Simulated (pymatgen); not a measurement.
# What a change of the lattice constants does to the lines of MgF₂

MgF₂, monoclinic, space group C2/m (No. 12), with a = 10.459 Å, b = 3.939 Å, c = 6.764 Å and β = 128.9° (computed by DFT). Kinematic patterns for X-rays of 0.5 Å, computed for this cell and for copies with all axes scaled by +1.0 % and +2.0 %.

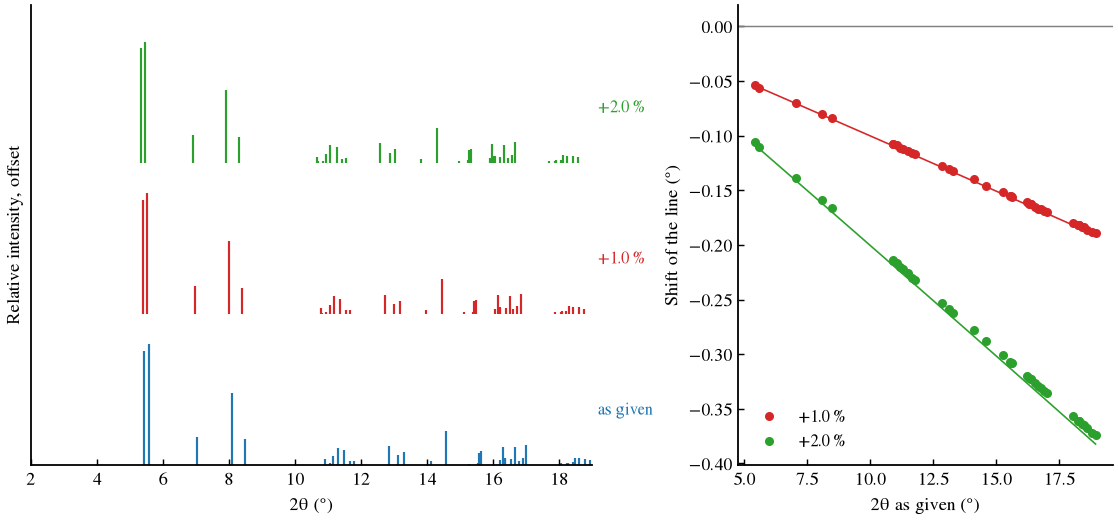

When every axis grows by 2.0 %, (001) at 5.44° moves by −0.11° and (514̄) at 18.94° by −0.37°. Differentiating Bragg's law gives Δ(2θ) = −2 tan θ · Δd/d (the curves on the right), so the same strain shifts lines at high angles most. That's why lattice constants are best taken from them. MgF₂ normally takes another structure (P4₂/mnm).

Measured cost of the runs behind these results (pymatgen, X-ray powder pattern, MgF2): 3 runs, 1.4 s each, on 1 thread of Arm Neoverse V1, shared host.
